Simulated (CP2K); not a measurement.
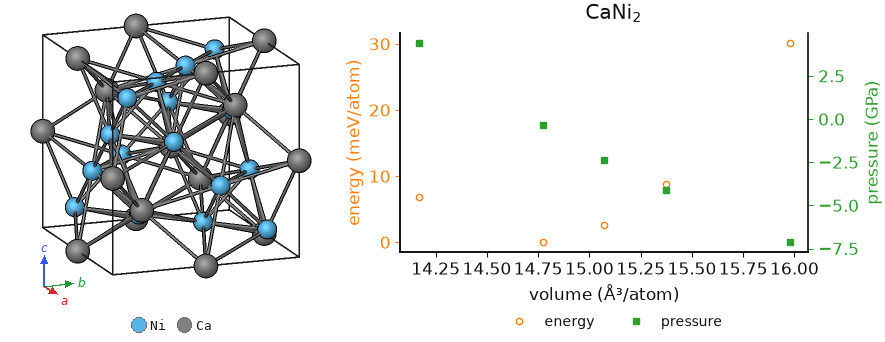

The picture above shows the energy and pressure against volume for CaNi₂, space group Fd-3m (No. 227). The conventional cell is drawn beside the plot.

The given structure:
```
Ni Ca
1.0
     5.03837    0.00000    0.00000
     2.51918    4.36336    0.00000
     2.51918    1.45445    4.11381
Ni Ca
4 2
Cartesian
  2.5192 1.4545 2.5711
  2.5192 2.9089 0.5142
  3.7788 0.7272 0.5142
  1.2596 0.7272 0.5142
  7.5576 4.3634 3.0854
  5.0384 2.9089 2.0569
```

Method: DFT in Gaussian orbitals with a plane-wave density, collinear spins; energies at scaled volumes of the given cell, shape and fractions fixed, counted from the fit's minimum, third-order Birch-Murnaghan fit (CP2K 2026.2). Level: PBEsol, collinear spin.

k mesh 7×7×7; occupations Fermi–Dirac; smearing width 0.01 eV; potentials GTH PBE with UZH TZVP basis; density cutoff 8844 eV; program settings ngrids 4, basis sets Ni TZVP-MOLOPT-PBE-GTH-q18, basis sets Ca TZVP-MOLOPT-PBE-GTH-q10, cutoff ry 650 Ry, rel cutoff ry 60 Ry.

The points at volume 14.47 Å³/atom and 15.68 Å³/atom are left out of the plot. What values does the calculation give there?

| volume (Å³/atom) | energy (meV/atom) | pressure (GPa) |
| --- | --- | --- |
| 14.47 | 1.41 | 1.86 |
| 15.68 | 18.06 | −5.72 |

Run time: the PBEsol equation of state behind this (6 atoms in its input) took 57 min of wall time on 2 threads of Arm Neoverse V1. The host was shared with other jobs, which can slow a run.
